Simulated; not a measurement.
# NbW(001) (Cmmm bulk, slab 9 Å thick): simulated STM

The task: relax NbW(001) (Cmmm bulk, slab 9 Å thick) and compute the vacuum tail of its states by energy, as an STM tip samples it.

Method: DFT PBE, scalar-relativistic, plane waves, PAW.

## Step 1: The starting structure

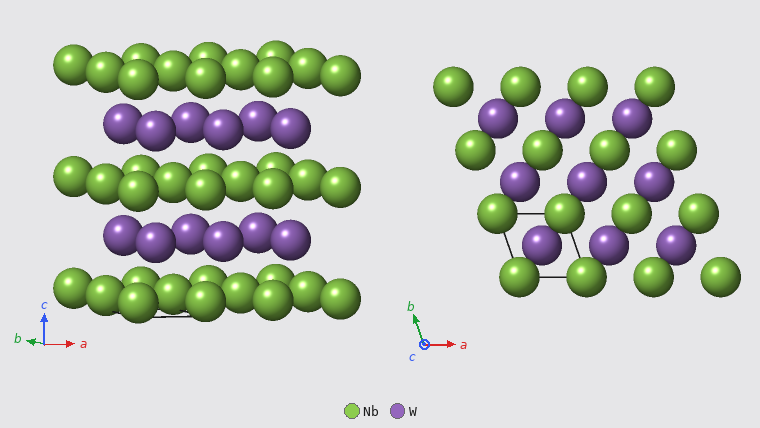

The starting structure, seen from the side (left, normal up) and from above (right) (niobium green, tungsten purple; 3×3 surface cells (two deep in side views), with atoms on the cell's edges repeated; the outline under the slab is one cell, and the vacuum is left out).

As a file:

```
Nb W
1.0
     2.79024    0.00000    0.00000
    -0.91508    2.63592    0.00000
     0.00000    0.00000   29.19699
Nb W
3 2
Direct
  0.00000 0.00000 0.34250
  0.00000 0.00000 0.50000
  0.00000 0.00000 0.65750
  0.50000 0.50000 0.42125
  0.50000 0.50000 0.57875
```

Slab cut from the bulk at the bulk's listed lattice constants, lower half held.

## Step 2: Relaxing the atoms

input.yaml

```yaml
crystal:
  lattice:
    - [2.79024309, 0.0, 0.0]
    - [-0.91508218, 2.6359213, 0.0]
    - [0.0, 0.0, 29.1969893937]
  atoms:
    - { symbol: Nb, position: [0.0, 0.0, 0.3425010663] }
    - { symbol: W, position: [0.5, 0.5, 0.4212505331] }
    - { symbol: Nb, position: [0.0, 0.0, 0.5] }
    - { symbol: W, position: [0.5, 0.5, 0.5787494669] }
    - { symbol: Nb, position: [0.0, 0.0, 0.6574989337] }
basis:
  ecutwfc: 420.0
  fft_grid_basis: typed
kpoints:
  mp_grid: { grid: [10, 10, 1] }
hamiltonian:
  xc: pbe
  pseudopotentials: { kind: paw }
scf:
  occupations: { method: gaussian, width: 0.1 }
output:
  forces: true
  eigenvalues: true
efield:
  axis: 3
  dipole_correction: true
  ramp_width: 0.04
relax:
  adjacent_minimum: "off"
  f_tol: 0.04
  max_steps: 40
  constraints: [{ sites: [0, 1] }]
```

On the command line:

```
$ dft run input.yaml --threads 1 --pin off --max-ram 2211MiB --backend cpu --events-out ev --progress --plain --runs-dir out
```

What it wrote:

```text
Warning: RAYON_NUM_THREADS=1 ignored (pool sized by the plan → 1); use --threads N
Engine: dft, aarch64-unknown-linux-gnu
Pseudopotentials: kind: paw
Pseudopotential: Nb, paw, valence charge 13, recommended cutoff 420 eV (normal), Nb.paw
Pseudopotential: W, paw, valence charge 14, recommended cutoff 420 eV (normal), W.paw
Functional definition: PBE
  parameter kappa = 0.804
  parameter beta = 0.06672455060314922
  exchange = pbe_x(kappa = kappa, mu = beta*pi^2/3)
  correlation = pbe_c(beta = beta)
Crystal: 5 atoms, lattice volume = 214.740 Å³
Basis set: ecut = 420 eV, 4215 PW (Γ), exchange–correlation on 40×40×400 points (8 copies of the dense FFT grid, shifted against one another)
Bands: 41, of which v1, the nominal top of the filled ones, is band 34 counted from 1 (33 counted from 0)
Symmetry: 4 space group operations
k-points: 31 of 100
Non-local potential: Nb, projectors of the file, l = 0: 3, l = 1: 2, l = 2: 2, l = 3: 1
Non-local potential: W, projectors of the file, l = 0: 3, l = 1: 2, l = 2: 2, l = 3: 1
PAW form: soft (Blöchl's): semilocal exchange-correlation on the pseudo side does not see the compensation charge
PAW one-centre angular grid: Nb, 590 points (default); XC on 64 Gauss nodes
PAW one-centre angular grid: W, 590 points (default); XC on 64 Gauss nodes
Initial density: superposition of atomic densities (neutral atoms: chi_scale 0, normalization atom), corrected by the library's trained network
Initial wavefunctions: pseudopotential atomic-orbital guess
Functional: x = pbe(κ = 0.804, μ = 0.2195149727645171), c = pbe(β = 0.06672455060314922)
SCF iter   1: F=—  HF=-34424.771511 eV  |F-HF|=—  |Δ(HF+E_count)|=         —  Δρ=7.20e-3  dr2=2.44e0  ethr=1.77e-3  p=0.000 e·Å  D=1.14e-13 V/Å  ΔV_dip=-0.00 eV  dr2_dipole=5.84e-7  V_vac-E_F(+/−)=4.56/4.56 eV  ⟨swp⟩=8.1  Hψ=5981  notcnv=0
efield: sawtooth ramp at fractional position 0.9800 (placed from the atoms, in the widest stretch of the axis that holds none; the zero of the levels goes with the place), width 0.0400; the density the first Hamiltonian is built on has a dipole p = 0.000 e·Å; the dipole correction subtracts the counter field D = 1.14e-13 V/Å, which shifts the + side's vacuum level by -0.00 eV against the − side's; the planar-averaged density in the ramp window peaks in size at 3.4e-6 e/Å³
preconditioner: auto → LDOS  [metal: Δε(μ)=0.008 eV  Ē_g=4.057 eV  σ=0.100 eV  W_gap=0.04  n_scr=20 (ndim 8)  ℏωp=13.2 eV  f_vac=0.542  D(μ)=4.58/eV (n_scr^D=18)  β→1.0]
SCF iter   2: F=—  HF=-34424.718625 eV  |F-HF|=—  |Δ(HF+E_count)|=   5.29e-2  Δρ=3.83e-3  dr2=4.06e-1  ethr=1.77e-3  p=0.000 e·Å  D=1.10e-5 V/Å  ΔV_dip=-0.00 eV  dr2_dipole=8.03e-10  V_vac-E_F(+/−)=4.44/4.44 eV  ⟨swp⟩=1.9  Hψ=1582  notcnv=0  defer=31
SCF iter   3: F=—  HF=-34424.704371 eV  |F-HF|=—  |Δ(HF+E_count)|=   1.43e-2  Δρ=5.66e-4  dr2=5.20e-3  ethr=6.06e-4  p=0.000 e·Å  D=4.23e-6 V/Å  ΔV_dip=-0.00 eV  dr2_dipole=1.08e-7  V_vac-E_F(+/−)=4.48/4.48 eV  ⟨swp⟩=1.8  Hψ=1284  notcnv=0  defer=56
SCF iter   4: F=—  HF=-34424.704650 eV  |F-HF|=—  |Δ(HF+E_count)|=   2.79e-4  Δρ=1.95e-4  dr2=5.03e-4  ethr=7.75e-6  p=0.000 e·Å  D=3.57e-6 V/Å  ΔV_dip=-0.00 eV  dr2_dipole=2.29e-9  V_vac-E_F(+/−)=4.48/4.48 eV  ⟨swp⟩=2.0  Hψ=1596  notcnv=0  defer=38
iter 5 did not close the SCF: its close was put off for the readings that it lacked (scf_convergence_deferred on its scf_iter line)
SCF iter   5: F=-34424.704622 eV  HF=-34424.704657 eV  |F-HF|=3.45e-5  |Δ(HF+E_count)|=   6.38e-6  Δρ=5.37e-5  dr2=3.78e-5  ethr=7.51e-7  p=0.000 e·Å  D=1.50e-6 V/Å  ΔV_dip=-0.00 eV  dr2_dipole=3.73e-10  V_vac-E_F(+/−)=4.48/4.48 eV  ⟨swp⟩=2.0  Hψ=1458  notcnv=0  defer=38
SCF iter   6: F=-34424.704653 eV  HF=-34424.704657 eV  |F-HF|=4.10e-6  |Δ(HF+E_count)|=   5.17e-7  Δρ=1.80e-5  dr2=4.57e-6  ethr=5.64e-8  p=0.000 e·Å  D=6.60e-7 V/Å  ΔV_dip=-0.00 eV  dr2_dipole=6.10e-12  V_vac-E_F(+/−)=4.48/4.48 eV  ⟨swp⟩=11.6  Hψ=6131  notcnv=0
SCF 1 converged in 6 iterations: F = -34424.704653 eV  dr2 = 4.57e-6
relax step   1: F+E_penalty+E_count = -34424.70465313 eV  Δ(F+E_penalty+E_count) = +0.000e0 eV  max|allowed force component| = 4.481e-1 eV/Å  Δτ_max = 0.0000 Å  (6 SCF iters, dr2 threshold 4.00e-5 eV, accepted)
Initial density: handed on by an earlier stage of this run
Initial wavefunctions: those handed on with the density
iter 1 solved again at ethr=1.40e-3 eV; its pass at ethr=3.10e-3 eV (dr2=9.38e-1 eV) is discarded
SCF iter   1: F=—  HF=-34424.700395 eV  |F-HF|=—  |Δ(HF+E_count)|=         —  Δρ=9.63e-3  dr2=1.16e0  ethr=1.40e-3  p=0.000 e·Å  D=4.56e-7 V/Å  ΔV_dip=-0.00 eV  dr2_dipole=1.46e-1  V_vac-E_F(+/−)=4.49/4.49 eV  ⟨swp⟩=1.4  Hψ=4498  notcnv=0  defer=48
efield: sawtooth ramp at fractional position 0.9800 (handed on by an earlier solve), width 0.0400; the density the first Hamiltonian is built on has a dipole p = 0.000 e·Å; the dipole correction subtracts the counter field D = 4.56e-7 V/Å, which shifts the + side's vacuum level by -0.00 eV against the − side's; the planar-averaged density in the ramp window peaks in size at 1.1e-6 e/Å³
preconditioner: auto → LDOS  [metal: Δε(μ)=0.069 eV  Ē_g=4.111 eV  σ=0.100 eV  W_gap=0.37  n_scr=20 (ndim 8)  ℏωp=13.2 eV  f_vac=0.547  D(μ)=3.83/eV (n_scr^D=16)  β→1.0]
SCF iter   2: F=—  HF=-34424.701029 eV  |F-HF|=—  |Δ(HF+E_count)|=   6.34e-4  Δρ=7.19e-3  dr2=9.78e-1  ethr=1.40e-3  p=0.007 e·Å  D=6.16e-3 V/Å  ΔV_dip=-0.18 eV  dr2_dipole=1.18e-1  V_vac-E_F(+/−)=4.25/4.43 eV  ⟨swp⟩=3.3  Hψ=2433  notcnv=0  defer=53
SCF iter   3: F=—  HF=-34424.631819 eV  |F-HF|=—  |Δ(HF+E_count)|=   6.92e-2  Δρ=1.37e-3  dr2=1.33e-2  ethr=1.40e-3  p=0.003 e·Å  D=2.28e-3 V/Å  ΔV_dip=-0.07 eV  dr2_dipole=6.90e-5  V_vac-E_F(+/−)=4.41/4.48 eV  ⟨swp⟩=2.2  Hψ=2081  notcnv=0  defer=58
SCF iter   4: F=—  HF=-34424.629228 eV  |F-HF|=—  |Δ(HF+E_count)|=   2.59e-3  Δρ=4.09e-4  dr2=6.58e-4  ethr=1.99e-5  p=0.003 e·Å  D=2.65e-3 V/Å  ΔV_dip=-0.08 eV  dr2_dipole=7.36e-6  V_vac-E_F(+/−)=4.40/4.48 eV  ⟨swp⟩=2.8  Hψ=2240  notcnv=0  defer=61
SCF iter   5: F=—  HF=-34424.629209 eV  |F-HF|=—  |Δ(HF+E_count)|=   1.93e-5  Δρ=1.25e-4  dr2=1.55e-4  ethr=9.82e-7  p=0.003 e·Å  D=2.45e-3 V/Å  ΔV_dip=-0.07 eV  dr2_dipole=3.85e-5  V_vac-E_F(+/−)=4.40/4.47 eV  ⟨swp⟩=2.1  Hψ=1860  notcnv=0  defer=61
SCF iter   6: F=-34424.629228 eV  HF=-34424.629234 eV  |F-HF|=5.91e-6  |Δ(HF+E_count)|=   2.52e-5  Δρ=3.96e-5  dr2=8.99e-6  ethr=1.87e-8  p=0.003 e·Å  D=2.38e-3 V/Å  ΔV_dip=-0.07 eV  dr2_dipole=1.76e-6  V_vac-E_F(+/−)=4.41/4.48 eV  ⟨swp⟩=13.3  Hψ=7398  notcnv=0
SCF 2 converged in 6 iterations: F = -34424.629228 eV  dr2 = 8.99e-6
relax step   2: F+E_penalty+E_count = -34424.62922803 eV  Δ(F+E_penalty+E_count) = +7.543e-2 eV  max|allowed force component| = 1.317e0 eV/Å  Δτ_max = 0.1433 Å  (6 SCF iters, dr2 threshold 1.26e-5 eV, rejected (line search))
iter 1 solved again at ethr=8.81e-4 eV; its pass at ethr=3.10e-3 eV (dr2=5.90e-1 eV) is discarded
SCF iter   1: F=—  HF=-34424.743719 eV  |F-HF|=—  |Δ(HF+E_count)|=         —  Δρ=5.77e-3  dr2=4.95e-1  ethr=8.81e-4  p=0.003 e·Å  D=2.38e-3 V/Å  ΔV_dip=-0.07 eV  dr2_dipole=7.51e-2  V_vac-E_F(+/−)=4.40/4.47 eV  ⟨swp⟩=1.4  Hψ=4078  notcnv=0  defer=54
efield: sawtooth ramp at fractional position 0.9800 (handed on by an earlier solve), width 0.0400; the density the first Hamiltonian is built on has a dipole p = 0.003 e·Å; the dipole correction subtracts the counter field D = 2.38e-3 V/Å, which shifts the + side's vacuum level by -0.07 eV against the − side's; the planar-averaged density in the ramp window peaks in size at 5.9e-7 e/Å³
preconditioner: auto → LDOS  [metal: Δε(μ)=0.029 eV  Ē_g=4.056 eV  σ=0.100 eV  W_gap=0.16  n_scr=20 (ndim 8)  ℏωp=13.2 eV  f_vac=0.544  D(μ)=4.36/eV (n_scr^D=16)  β→1.0]
SCF iter   2: F=—  HF=-34424.727556 eV  |F-HF|=—  |Δ(HF+E_count)|=   1.62e-2  Δρ=3.06e-3  dr2=8.73e-2  ethr=7.38e-4  p=-0.001 e·Å  D=-8.35e-4 V/Å  ΔV_dip=0.02 eV  dr2_dipole=2.35e-4  V_vac-E_F(+/−)=4.51/4.49 eV  ⟨swp⟩=2.5  Hψ=1908  notcnv=0  defer=55
SCF iter   3: F=—  HF=-34424.719196 eV  |F-HF|=—  |Δ(HF+E_count)|=   8.36e-3  Δρ=1.22e-3  dr2=1.41e-2  ethr=1.30e-4  p=0.002 e·Å  D=1.66e-3 V/Å  ΔV_dip=-0.05 eV  dr2_dipole=2.43e-4  V_vac-E_F(+/−)=4.43/4.48 eV  ⟨swp⟩=2.7  Hψ=2286  notcnv=0  defer=55
SCF iter   4: F=—  HF=-34424.716763 eV  |F-HF|=—  |Δ(HF+E_count)|=   2.43e-3  Δρ=2.65e-4  dr2=5.32e-4  ethr=2.11e-5  p=0.001 e·Å  D=1.02e-3 V/Å  ΔV_dip=-0.03 eV  dr2_dipole=1.55e-4  V_vac-E_F(+/−)=4.45/4.48 eV  ⟨swp⟩=2.5  Hψ=1893  notcnv=0  defer=55
SCF iter   5: F=—  HF=-34424.716773 eV  |F-HF|=—  |Δ(HF+E_count)|=   9.55e-6  Δρ=1.01e-4  dr2=5.29e-5  ethr=7.93e-7  p=0.001 e·Å  D=9.51e-4 V/Å  ΔV_dip=-0.03 eV  dr2_dipole=1.64e-6  V_vac-E_F(+/−)=4.45/4.48 eV  ⟨swp⟩=2.1  Hψ=1790  notcnv=0  defer=55
SCF iter   6: F=—  HF=-34424.716684 eV  |F-HF|=—  |Δ(HF+E_count)|=   8.86e-5  Δρ=2.47e-5  dr2=2.96e-6  ethr=7.89e-8  p=0.001 e·Å  D=9.60e-4 V/Å  ΔV_dip=-0.03 eV  dr2_dipole=4.27e-9  V_vac-E_F(+/−)=4.45/4.48 eV  ⟨swp⟩=2.2  Hψ=1953  notcnv=0  defer=59
SCF iter   7: F=—  HF=-34424.716684 eV  |F-HF|=—  |Δ(HF+E_count)|=   1.98e-7  Δρ=9.87e-6  dr2=4.02e-7  ethr=4.41e-9  p=0.001 e·Å  D=9.85e-4 V/Å  ΔV_dip=-0.03 eV  dr2_dipole=1.58e-8  V_vac-E_F(+/−)=4.45/4.48 eV  ⟨swp⟩=3.1  Hψ=2295  notcnv=0  defer=59
SCF iter   8: F=-34424.716684 eV  HF=-34424.716684 eV  |F-HF|=6.55e-11  |Δ(HF+E_count)|=   1.80e-7  Δρ=3.33e-6  dr2=6.76e-8  ethr=1.49e-10  p=0.001 e·Å  D=1.00e-3 V/Å  ΔV_dip=-0.03 eV  dr2_dipole=5.05e-10  V_vac-E_F(+/−)=4.45/4.48 eV  ⟨swp⟩=13.9  Hψ=6407  notcnv=0
SCF 3 converged in 8 iterations: F = -34424.716684 eV  dr2 = 6.76e-8
relax step   3: F+E_penalty+E_count = -34424.71668449 eV  Δ(F+E_penalty+E_count) = -1.203e-2 eV  max|allowed force component| = 1.467e-1 eV/Å  Δτ_max = 0.0695 Å  (8 SCF iters, accepted)
SCF iter   1: F=—  HF=-34424.718862 eV  |F-HF|=—  |Δ(HF+E_count)|=         —  Δρ=1.03e-3  dr2=7.52e-3  ethr=3.08e-4  p=0.001 e·Å  D=1.00e-3 V/Å  ΔV_dip=-0.03 eV  dr2_dipole=2.89e-5  V_vac-E_F(+/−)=4.45/4.47 eV  ⟨swp⟩=2.0  Hψ=1950  notcnv=0  defer=41
efield: sawtooth ramp at fractional position 0.9800 (handed on by an earlier solve), width 0.0400; the density the first Hamiltonian is built on has a dipole p = 0.001 e·Å; the dipole correction subtracts the counter field D = 1.00e-3 V/Å, which shifts the + side's vacuum level by -0.03 eV against the − side's; the planar-averaged density in the ramp window peaks in size at 6.5e-7 e/Å³
preconditioner: auto → LDOS  [metal: Δε(μ)=0.049 eV  Ē_g=4.045 eV  σ=0.100 eV  W_gap=0.27  n_scr=20 (ndim 8)  ℏωp=13.2 eV  f_vac=0.544  D(μ)=4.28/eV (n_scr^D=16)  β→1.0]
SCF iter   2: F=—  HF=-34424.718579 eV  |F-HF|=—  |Δ(HF+E_count)|=   2.83e-4  Δρ=4.78e-4  dr2=2.36e-3  ethr=1.12e-5  p=0.001 e·Å  D=6.55e-4 V/Å  ΔV_dip=-0.02 eV  dr2_dipole=8.52e-5  V_vac-E_F(+/−)=4.46/4.48 eV  ⟨swp⟩=2.0  Hψ=1938  notcnv=0  defer=42
SCF iter   3: F=—  HF=-34424.718393 eV  |F-HF|=—  |Δ(HF+E_count)|=   1.86e-4  Δρ=1.90e-4  dr2=3.26e-4  ethr=3.52e-6  p=0.001 e·Å  D=9.68e-4 V/Å  ΔV_dip=-0.03 eV  dr2_dipole=3.65e-5  V_vac-E_F(+/−)=4.45/4.48 eV  ⟨swp⟩=2.1  Hψ=2035  notcnv=0  defer=42
SCF iter   4: F=—  HF=-34424.718342 eV  |F-HF|=—  |Δ(HF+E_count)|=   5.14e-5  Δρ=4.23e-5  dr2=2.11e-5  ethr=4.87e-7  p=0.001 e·Å  D=8.60e-4 V/Å  ΔV_dip=-0.03 eV  dr2_dipole=7.28e-6  V_vac-E_F(+/−)=4.45/4.48 eV  ⟨swp⟩=2.9  Hψ=2099  notcnv=0  defer=42
SCF iter   5: F=—  HF=-34424.718256 eV  |F-HF|=—  |Δ(HF+E_count)|=   8.60e-5  Δρ=1.51e-5  dr2=1.39e-6  ethr=3.16e-8  p=0.001 e·Å  D=8.56e-4 V/Å  ΔV_dip=-0.02 eV  dr2_dipole=1.75e-8  V_vac-E_F(+/−)=4.45/4.48 eV  ⟨swp⟩=2.0  Hψ=1615  notcnv=0  defer=42
SCF iter   6: F=-34424.718256 eV  HF=-34424.718256 eV  |F-HF|=6.60e-8  |Δ(HF+E_count)|=   1.49e-7  Δρ=5.04e-6  dr2=6.52e-8  ethr=1.49e-10  p=0.001 e·Å  D=8.63e-4 V/Å  ΔV_dip=-0.03 eV  dr2_dipole=1.48e-9  V_vac-E_F(+/−)=4.45/4.48 eV  ⟨swp⟩=10.6  Hψ=7135  notcnv=0
SCF 4 converged in 6 iterations: F = -34424.718256 eV  dr2 = 6.52e-8
relax step   4: F+E_penalty+E_count = -34424.71825580 eV  Δ(F+E_penalty+E_count) = -1.571e-3 eV  max|allowed force component| = 7.610e-3 eV/Å  Δτ_max = 0.0196 Å  (6 SCF iters, accepted)
SCF converged after 6 iterations
Free energy (F): -34424.718256 eV
Harris-Foulkes:  -34424.718256 eV  (|F-HF|=6.60e-8)
Internal energy: -34424.696850 eV  (E = F + TS)
E sigma→0 (E₀):  -34424.707553 eV
Entropy (-TS):   -0.021405 eV (-4.281 meV/atom)
Fermi energy:    5.190513 eV
Dipole field:    D = 0.000913 V/Å  (p = 0.001083 e·Å, saw-weighted, corrected)
Work function:   Φ+ = 4.4513 eV   Φ− = 4.4779 eV
Levels:          The Fermi level and band energies are counted from a zero that moves with the ramp; work functions are not
--- Per-component energies (eV) ---
  E_band       = -1333.327210
  E_kinetic    = 2080.114057
  E_local      = -104989.095770  (includes V_loc(G=0)·N_el)
  E_nonlocal   = 362.700610
  E_hartree    = 51449.482912
  E_xc         = -1057.848253
  E_vxc        = -1112.918494  (∫ρ·V_xc dr)
  E_paw        = -26345.353724  (= ΣΔE_a)
  E_vpaw       = -573.061284  (= ΣTr[D̂ρ^β])
  E_aug_tail   = -0.000101  (compensation charges beyond the density's cutoff)
  E_efield     = 0.000000  (sawtooth field / dipole correction)
  E_vefield    = 0.000312  (∫n·V_field dr)
  E_ewald      = 44075.303418
  E_smearing   = -0.021405  (= −TS)
  E_closure    = -0.000000  (closes the sum)
  Σ components = -34424.718256   (vs F -34424.718256, Δ=0.00e0)
--- Forces (eV/Å), atoms counted from 1 ---
  atom   1  Nb    -0.00000000     0.00000000     0.40086245
  atom   2  W      0.00000000     0.00000000    -0.40338339
  atom   3  Nb     0.00000000     0.00000000    -0.00322027
  atom   4  W      0.00000000     0.00000000    -0.00205707
  atom   5  Nb     0.00000000     0.00000000     0.00761039
  max |Σ_I F_I| component: 1.88e-4 eV/Å
--- Band table (eV; the first three rows and the last of 31) ---
  k-point 0: bands = ["-68.3489", "-68.3227", "-49.4169", "-49.3791", "-49.0805", "-32.6465", "-32.6217", "-32.2785", "-32.2636", "-32.0876", "-32.0700", "-25.5866", "-25.5527", "-25.2143", "-24.9053", "-24.8757", "-24.6651", "-24.6370", "-24.6121", "-24.3636", "-2.2032", "-1.5342", "0.7518", "0.8717", "0.8912", "2.8083", "3.0466", "4.0918", "4.3709", "4.4638", "4.5998", "4.6614", "4.8394", "4.9441", "5.3431", "5.6527", "6.1199", "6.5185", "7.4299", "7.7117", "7.9758"]
  k-point 1: bands = ["-68.3439", "-68.3176", "-49.4018", "-49.3639", "-49.0651", "-32.6356", "-32.6129", "-32.3236", "-32.3090", "-32.1246", "-32.1072", "-25.5714", "-25.5375", "-25.2007", "-24.9782", "-24.9489", "-24.7189", "-24.6911", "-24.6856", "-24.4183", "-1.8766", "-1.2267", "1.0631", "1.1799", "1.1902", "2.8869", "3.1028", "4.1260", "4.2440", "4.3383", "4.4009", "4.5609", "4.7436", "5.1519", "5.2825", "5.4985", "5.9359", "6.4233", "7.2572", "7.5409", "7.7048"]
  k-point 2: bands = ["-68.3306", "-68.3043", "-49.3619", "-49.3238", "-49.0246", "-32.6075", "-32.5897", "-32.4902", "-32.4759", "-32.1689", "-32.1521", "-25.5320", "-25.4980", "-25.2471", "-25.2203", "-25.1596", "-24.9542", "-24.7750", "-24.7467", "-24.4763", "-1.0107", "-0.4751", "1.6925", "1.8001", "1.8842", "3.0372", "3.1810", "3.7907", "3.8564", "4.1499", "4.3209", "4.3397", "4.5425", "4.7368", "4.9603", "5.9705", "6.0737", "7.0964", "7.2888", "7.4159", "7.4849"]
  k-point 30: bands = ["-68.2555", "-68.2290", "-49.1428", "-49.1037", "-48.8031", "-33.0098", "-32.9957", "-32.6667", "-32.6532", "-32.4695", "-32.4510", "-26.0499", "-26.0272", "-25.7604", "-25.4783", "-25.4509", "-25.3266", "-25.2931", "-25.1897", "-24.9528", "0.5751", "0.9385", "1.0040", "1.0317", "1.5429", "1.6303", "1.9947", "3.0696", "3.1471", "3.9953", "4.6997", "5.9202", "6.5142", "6.8307", "6.9807", "7.5844", "7.7064", "7.9130", "7.9428", "9.6697", "9.6808"]
--- Relaxed structure (4 steps of the walk, 3 accepted, 0 SCFs on fresh bases) ---
  F+E_penalty+E_count = -34424.71825580 eV   max|allowed force component| = 7.610e-3 eV/Å
  atoms:
    - { symbol: Nb, position: [0.0, 0.0, 0.3425010663] }
    - { symbol: W, position: [0.5, 0.5, 0.4212505331] }
    - { symbol: Nb, position: [0.0, 0.0, 0.5001894231754243] }
    - { symbol: W, position: [0.5, 0.5, 0.5793271527865499] }
    - { symbol: Nb, position: [0.0, 0.0, 0.6557901025693113] }
```

Wall time 3 min (1 thread of Arm Neoverse N1, shared host); peak memory 0.51 GiB.

Step by step:

| step | energy from step 1 (eV/cell) | largest force component (eV/Å) |
| --- | --- | --- |
| 1 | 0.0000 | 0.4481 |
| 2 | 0.0754 | 1.3166 |
| 3 | -0.0120 | 0.1467 |
| 4 | -0.0136 | 0.0076 |

Step 1 is the start. Step 2 was tried and not accepted.

A dipole layer in the vacuum cancels the field that periodic copies would set up if the slab's two faces differ.

Atoms 1, 2, counted from 1, stay fixed.

From the log: work function 4.45 eV (top face), 4.48 eV (bottom face).

[end of part 1 of 2]
